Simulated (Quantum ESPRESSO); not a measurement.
# Bands of MgTe along high-symmetry lines

MgTe (space group P6₃/mmc, No. 194), with a = 4.224 Å and c = 6.759 Å. The plot shows bands taken from a PBEsol calculation by Quantum ESPRESSO (a plane-wave cutoff of 612 eV and 6 × 6 × 4 k-points). Dots are the computed points. Zero is the top of the valence band.

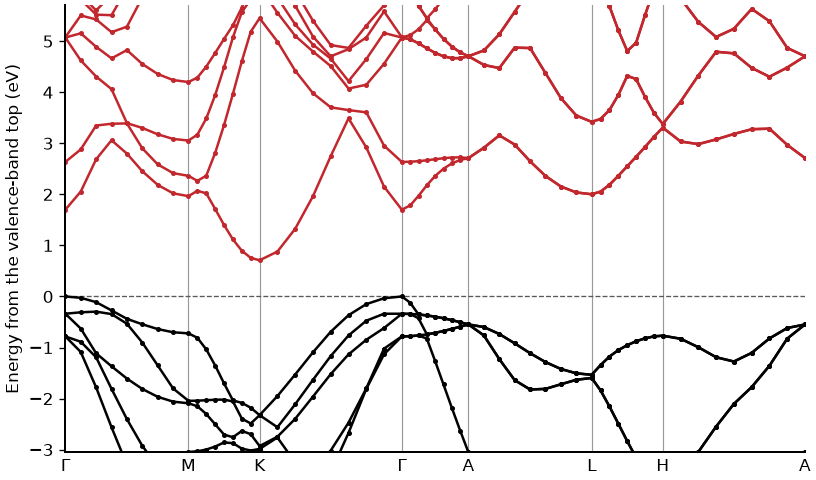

## Read from the plot

1. Where on the path does the valence band peak?
2. Where does the lowest empty state lie?
3. Is the gap on this path direct, and how large is it?

## Answers

1. At Γ.
2. At K.
3. Indirect, 0.71 eV; the smallest vertical gap is 1.70 eV.

No spin–orbit coupling is included, which for Te changes the bands noticeably. MgTe normally takes another structure (P6₃mc).

Measured cost of this study's runs, whether or not they are used above (Quantum ESPRESSO's pw.x, PBEsol, MgTe, 4 atoms, cutoff 45 Ry), all on 8 MPI ranks of Arm Neoverse V1, shared host:

| run | k-mesh | wall time |
| --- | --- | --- |
| SCF | 6×6×4 | 7 s |
| bands at fixed density | – | 13 s |

Each time is that of one step. Some steps read the files of earlier runs, which need not all be listed here.

[This study's Quantum ESPRESSO runs used version 7.5.]
